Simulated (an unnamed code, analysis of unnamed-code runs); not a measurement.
# V_O (F centre) (+1) in a 135-atom cell of Li2O (Fm-3m), part 2 of 2

One charge state (+1) of a vacancy in Li2O (Fm-3m), run in a cell of 135 host atoms with 1 O taken out.

unnamed code; plane-wave PAW DFT, PBE; relaxation and single points of a defect supercell at fixed charge in a uniform background.

So far: The starting structure; Relaxation, PBE.

**3. Single point**

Level of this step: plane-wave PAW DFT, PBE; single point of a charged defect supercell on the structure relaxed with PBE (unnamed code).

This run also reports how far each state near the gap is spread, and the spin density at the nuclei.

qp1_M1.point/input.yaml reads:

```yaml
crystal:
  checkpoint: "../qp1_M1.relax_smeared.run"
  host: checkpoint
total_charge: 1
basis:
  ecutwfc: 420
  xc_grid: 2
hamiltonian:
  xc: pbe
kpoints:
  mp_grid: { grid: [1, 1, 1] }
magnetization:
  spin_polarized: true
  initial_magnetization: 1
  spin_locking: { lock_magnetization: hard }
scf:
  occupations: { method: fermi_dirac, width: 0.01 }
  max_iter: 60
output:
  forces: true
  eigenvalues: true
  charged_corrections:
    epsilon: 2.92
    static_epsilon: 7.83
    defect_position: [0.333333, 0.666667, 0.6]
  eigenstates: { localisation: true }
  populations: true
  efg: {}
  band_densities: [{ bands: [v1, v1] }, { bands: [c1, c1] }]
  write_density: true
  write_potential: true
  volumetric_format: npy
checkpoint:
  read: "../qp1_M1.relax_smeared.run"
  write: "../qp1_M1.point.run"
  compress: false
  write_wavefunctions: false
  write_every: 100000
```

Command:

```
$ dft run input.yaml --threads 4 --pin off --max-ram 14131MiB --backend cpu --events-out ev --progress --plain --runs-dir out
```

Numbers of over 12 decimals in the logs are rounded to 6 here.

Output:

```text
[...]
crystal.checkpoint: the structure is that of <dir>, a `relax` run, at its step 5: its result, under pbe at a charge of 1 e; 134 atoms read, 0 with a starting moment; crystal.structure_sha256 for this input is
[...]
Crystal: 134 atoms, lattice volume = 1113.511 Å³
Basis set: ecut = 420 eV, 21843 PW (Γ), exchange–correlation on 144×144×240 points (8 copies of the dense FFT grid, shifted against one another)
Bands: 401, of which v1, the nominal top of the filled ones, is band 267 counted from 1 (266 counted from 0)
Symmetry: 1 space group operations
[...]
k-points: 1
[...]
Starting moments: Σ|m| = 1 μB on 134 of 134 sites; this step starts from the density that it was given
[...]
SCF iter   1: F=—  HF=-43527.430839 eV  |F-HF|=—  |Δ(HF+E_count)|=         —  Δρ=5.84e-7 (↑5.84e-7 ↓5.70e-7)  dr2=1.16e-8  dr2_m=1.06e-10  M=1.000 μB ∫|m|=1.026 μB  β_m=0.30  ethr=6.96e-12  ⟨swp⟩=4.0  Hψ=1868  notcnv=0
[...]
SCF iter   2: F=-43527.430839 eV  HF=-43527.430839 eV  |F-HF|=4.31e-9  |Δ(HF+E_count)|=   2.54e-9  Δρ=3.78e-7 (↑3.78e-7 ↓3.70e-7)  dr2=5.18e-9  dr2_m=6.09e-11  M=1.000 μB ∫|m|=1.026 μB  ethr=2.18e-12  ⟨swp⟩=5.0  Hψ=2673  notcnv=0
SCF 1 converged in 2 iterations: F = -43527.430839 eV  dr2 = 5.18e-9
[...]
SCF converged after 2 iterations
Magnetization: 1.0000 μB (267.0000 up, 266.0000 down)
Absolute magnetization: 1.0266 μB (∫|ρ↑−ρ↓|, with the PAW one-centre terms)
[...]
Per-site moments (μB) at R_I (Å): [(5.419032179693356e-6, 0.825430), (5.203276334783539e-6, 0.822543), (1.096756650248362e-5, 0.814830), [... 131 left out ...]
Free energy (F): -43527.430839 eV
[...]
Internal energy: -43527.430839 eV  (E = F + TS)
E sigma→0 (E₀):  -43527.430839 eV
Fermi energy:    5.233554 (↑ 6.274069, ↓ 4.435241) eV
[...]
--- Forces (eV/Å), atoms counted from 1 ---
  atom   1  Li     0.00063653    -0.00145075    -0.00001411
  atom   2  Li    -0.00112355     0.00098780     0.00063787
  [... 19 atoms left out ...]
  atom  22  Li     0.00054209     0.00098888    -0.00007999
  [... 2 atoms left out ...]
  atom  25  Li     0.00018623    -0.00026427     0.00018885
  [... 11 atoms left out ...]
  atom  37  Li    -0.00022879    -0.00028498    -0.00173531
  [... 3 atoms left out ...]
  atom  41  Li    -0.00257980     0.00038861     0.00041537
  [... 25 atoms left out ...]
  atom  67  Li     0.00205008    -0.00122755    -0.00136883
  [... 3 atoms left out ...]
  atom  71  Li    -0.00041343    -0.00064052     0.00205486
  [... 11 atoms left out ...]
  atom  83  Li     0.00060223     0.00151377    -0.00040117
  atom  84  O     -0.00001799    -0.00024414    -0.00052730
  [... 1 atom left out ...]
  atom  86  Li    -0.00095973    -0.00080382    -0.00018200
  [... 41 atoms left out ...]
  atom 128  O      0.00033115     0.00183912    -0.00035907
  [... 6 atoms left out ...]
  max |Σ_I F_I| component: 1.65e-5 eV/Å
--- PAW observables at the nuclei: V_zz in 10²¹ V/m², potentials from the cell's mean, atoms counted from 1 ---
  [... 42 lines on atoms farther from the defect left out ...]
  atom  22  Li V_zz =    +0.321637   η = 0.0032   by run symmetry: allowed
            electrostatic potential = -166.719339 V   contact ρ = 94.737709 e/Å³   contact ρ_s (e/Å³): all electrons +0.078729, valence +0.074716
  [... 4 lines on atoms farther from the defect left out ...]
  atom  25  Li V_zz =    +0.326831   η = 0.0013   by run symmetry: allowed
[...]
atom  37  Li V_zz =    +0.321854   η = 0.0019   by run symmetry: allowed
[...]
atom  41  Li V_zz =    +0.321920   η = 0.0011   by run symmetry: allowed
[...]
atom  67  Li V_zz =    +0.322039   η = 0.0013   by run symmetry: allowed
[...]
atom  71  Li V_zz =    +0.321958   η = 0.0014   by run symmetry: allowed
[...]
atom  83  Li V_zz =    +0.327111   η = 0.0010   by run symmetry: allowed
[...]
atom  84  O  V_zz =    +0.241971   η = 0.2558   by run symmetry: allowed
[...]
atom  86  Li V_zz =    +0.321551   η = 0.0030   by run symmetry: allowed
[...]
atom 128  O  V_zz =    +0.238608   η = 0.2747   by run symmetry: allowed
[...]
--- Charged-cell corrections in eV (Makov–Payne, q = +1.000 e, ε = 2.920 of the electrons, 7.830 with the ions) ---
[...]
E_corr1          = +0.645313  (monopole, q²α_M/2εL)
  F Makov-Payne    = n/a  (the rows are of the electrons' constant alone; dft place-levels tells what screens the charge)
[...]
--- Band table (eV) ---
[...]
--- Löwdin populations: 134 sites ---
  site symbol       q [e]    m [muB]
     0     Li      2.2764     0.0001
     1     Li      2.2764     0.0000
  [... 19 atoms left out ...]
    21     Li      2.3284     0.0786
  [... 2 atoms left out ...]
    24     Li      2.3188     0.0689
  [... 11 atoms left out ...]
    36     Li      2.3282     0.0784
  [... 3 atoms left out ...]
    40     Li      2.3282     0.0783
  [... 25 atoms left out ...]
    66     Li      2.3282     0.0783
  [... 3 atoms left out ...]
    70     Li      2.3282     0.0783
  [... 11 atoms left out ...]
    82     Li      2.3187     0.0688
    83      O      7.2842     0.0149
  [... 1 atom left out ...]
    85     Li      2.3284     0.0786
  [... 41 atoms left out ...]
   127      O      7.2843     0.0150
  [... 6 atoms left out ...]
  spilling = 0.013461 (of n_electrons = 533.000000)
--- Band densities, each state counted as filled ---
  window                                       electrons  max residual (eV)  cut levels
  bands: [v1, v1]                    1.000000 + 1.000000             1.0e-4           0
  bands: [c1, c1]                    1.000000 + 1.000000             1.2e-5           0
```

It took 33 s on 4 threads of Arm Neoverse V2, shared host; peak memory 2.5 GiB.

From eigenstates.tsv, first k-point; energies on the run's zero. The participation number counts the atoms that a state is spread over, of 134; bands count from 0.

| spin | band | energy (eV) | occupation | participation | largest share on | share |
| --- | --- | --- | --- | --- | --- | --- |
| down | 260 | 2.631 | 1.00 | 39.8 | O27 | 0.05 |
| down | 261 | 2.705 | 1.00 | 45.6 | O21 | 0.03 |
| down | 262 | 2.706 | 1.00 | 45.6 | O110 | 0.03 |
| down | 263 | 2.841 | 1.00 | 52.0 | O3 | 0.03 |
| down | 264 | 2.885 | 1.00 | 32.7 | O122 | 0.04 |
| down | 265 | 2.886 | 1.00 | 32.6 | O48 | 0.04 |
| down | 266 | 5.978 | 0.00 | 13.7 | Li22 | 0.09 |
| down | 267 | 8.187 | 0.00 | 119.2 | Li23 | 0.01 |
| down | 268 | 8.319 | 0.00 | 80.1 | Li25 | 0.04 |
| down | 269 | 8.443 | 0.00 | 105.9 | Li96 | 0.02 |
| down | 270 | 8.474 | 0.00 | 96.0 | Li22 | 0.02 |
| up | 261 | 2.704 | 1.00 | 45.4 | O21 | 0.03 |
| up | 262 | 2.704 | 1.00 | 45.4 | O110 | 0.03 |
| up | 263 | 2.838 | 1.00 | 51.7 | O3 | 0.03 |
| up | 264 | 2.884 | 1.00 | 32.4 | O92 | 0.04 |
| up | 265 | 2.885 | 1.00 | 32.4 | O92 | 0.04 |
| up | 266 | 4.489 | 1.00 | 13.5 | Li22 | 0.10 |
| up | 267 | 8.059 | 0.00 | 33.0 | Li25 | 0.09 |
| up | 268 | 8.175 | 0.00 | 120.5 | Li23 | 0.01 |
| up | 269 | 8.270 | 0.00 | 33.2 | Li22 | 0.08 |
| up | 270 | 8.300 | 0.00 | 33.1 | Li37 | 0.07 |
| up | 271 | 8.514 | 0.00 | 110.4 | Li29 | 0.02 |

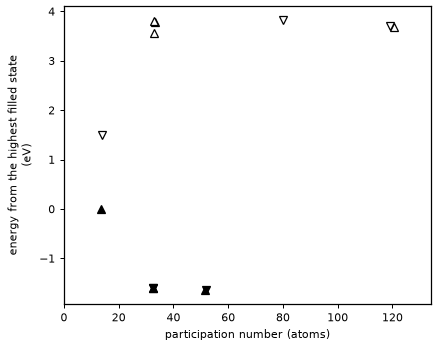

States next to the filling edge at the first k-point: energy against spread. Filled marks are occupied, open marks empty; triangles up and down are the spins.

Under PBE at the zone centre alone, the highest filled state is spin up, spread over 14 of 134 atoms, and the lowest empty one, 1.49 eV above it, is spin down, spread over 14 of 134 atoms.

Valence electrons by atom (Löwdin), nearest atoms first, with the excess over far atoms of the same element, which can also hold differences between inequivalent host sites (the log counts sites from 0):

| atom | distance from the centre (Å) | electrons | excess |
| --- | --- | --- | --- |
| Li22 | 2.19 | 2.328 | 0.052 |
| Li71 | 2.19 | 2.328 | 0.052 |
| Li67 | 2.19 | 2.328 | 0.052 |
| Li83 | 2.19 | 2.319 | 0.042 |
| Li41 | 2.19 | 2.328 | 0.052 |
| Li37 | 2.19 | 2.328 | 0.052 |
| Li86 | 2.19 | 2.328 | 0.052 |
| Li25 | 2.20 | 2.319 | 0.042 |

The atoms' spheres hold 0.20 of the 1 μB, none over 0.02 μB.

Isotropic hyperfine couplings from the contact spin densities (Fermi contact term with core polarisation, no dipolar part), the largest:

| atom | isotope | distance from the centre (Å) | contact spin density (e/Å³) | A (MHz) |
| --- | --- | --- | --- | --- |
| Li86 | 7Li | 2.19 | 0.0788 | 20.3 |
| Li22 | 7Li | 2.19 | 0.0787 | 20.3 |
| Li37 | 7Li | 2.19 | 0.0786 | 20.2 |
| Li41 | 7Li | 2.19 | 0.0785 | 20.2 |
| Li71 | 7Li | 2.19 | 0.0785 | 20.2 |
| Li67 | 7Li | 2.19 | 0.0784 | 20.2 |
| Li25 | 7Li | 2.20 | 0.0667 | 17.2 |
| Li83 | 7Li | 2.19 | 0.0665 | 17.1 |
| O131 | 17O | 3.27 | 0.0687 | -6.2 |
| O42 | 17O | 3.27 | 0.0687 | -6.2 |

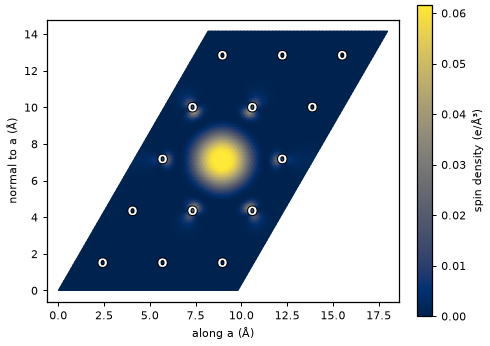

Spin density in the ac plane at fractional y = 0.667, through the centre, with atoms of O within 0.45 Å of it.

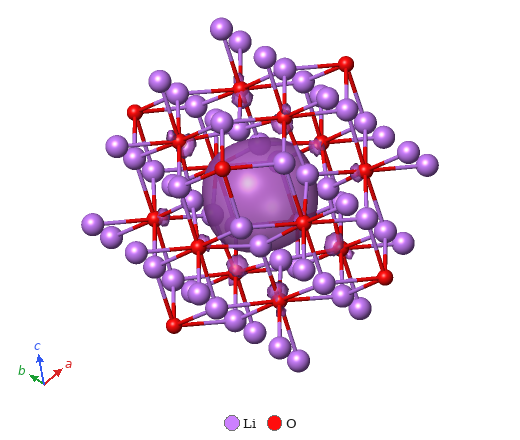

Surface of spin density = 0.013 e/Å³, which holds about 70 % of the integral of its size. Atoms within 5.5 Å of the centre are drawn.

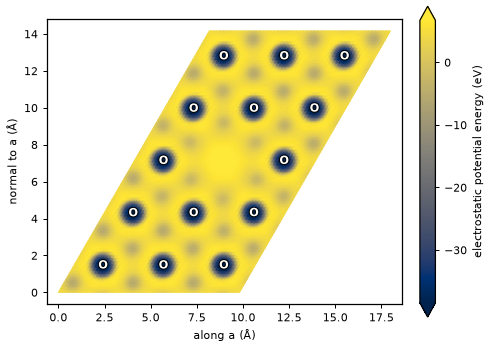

Electrostatic potential energy in the ac plane at fractional y = 0.667, through the centre, with atoms of O within 0.45 Å of it. With pseudopotentials it is smooth inside the atoms' cores, unlike the true potential.

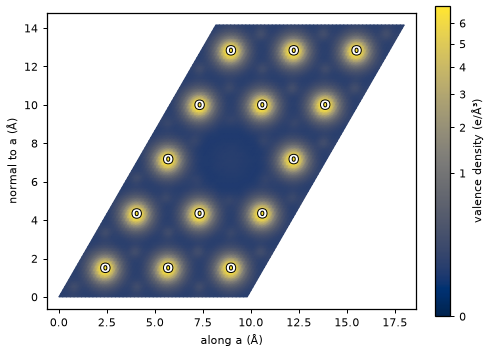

Valence density in the ac plane at fractional y = 0.667, through the centre, with atoms of O within 0.45 Å of it. It is the smooth field of the valence electrons, not physical close to the nuclei. The colour scale is stretched toward low values.

From the caveats of place-levels on the PBE run of this state at the zone centre alone, each cut to its opening words:

- charge +1 (1 μB): its only k-point is the zone centre, where a defect's energies can be off by tenths of an eV or more
- charge +1 (1 μB): flagged: stability check not made

**4. Outcome**

```
charge                                                                 : +1
total moment                                                           : 1.00 μB, locked in the input
energy gained in the first finished relaxation of this state as set up : 2.30 eV, from the randomly displaced start
largest displacement from the ideal sites                              : 0.19 Å
atoms nearest to the centre                                            : Li 2.19, Li 2.19, Li 2.19, Li 2.19, Li 2.19, Li 2.19, Li 2.19, Li 2.20 Å
highest filled state at the first k-point                              : spin up, spread over 14 of 134 atoms
lowest empty state at the first k-point                                : 1.49 eV above it, spin down, spread over 14 of 134 atoms
largest contact hyperfine coupling                                     : 20 MHz (7Li, Li86)
```

In words: At charge +1 the cell relaxes by 2.30 eV from its start (a figure that depends in part on that start) in its first finished relaxation; after the last one (PBE) atoms stand up to 0.19 Å from the ideal sites; at the first k-point the highest filled state is spread over 14 of 134 atoms and the lowest empty one lies 1.49 eV above it. place-levels (PBE) holds charge +1 at 1 μB. The energy fell by 2.296 eV from the randomly displaced start; against the sites as typed, Li83 ends farthest off, by 0.19 Å, once the mean shift is taken out. Against a neutral run at the same places, place-levels reads the difference in charge as narrow (0.89 Å where it is widest against the cell, wide from 1.39 Å); the carrier so read can be that of either run. What this leaves open: sampling at the zone centre alone can move energies of charged and open-shell states by tenths of an eV or more in cells of this size; PBE makes the gap too small and tends to spread out bound carriers.

[Logs are printed without paths, hosts, clocks, repeated set-up lines and the standing remarks that a program may print on its own settings, such as how far it seeks lower states.]

[Hosts, paths, dates, database ids (printed as entryN), source tags and the programs' standing remarks are cut or masked in the printed files.]

[A defect's name tells the site on which it was built; relaxed atoms can leave that site.]

[For some hosts the program warned that the k-mesh of the response run may be too coarse for force constants and the static dielectric constant; such warnings are not shown here.]
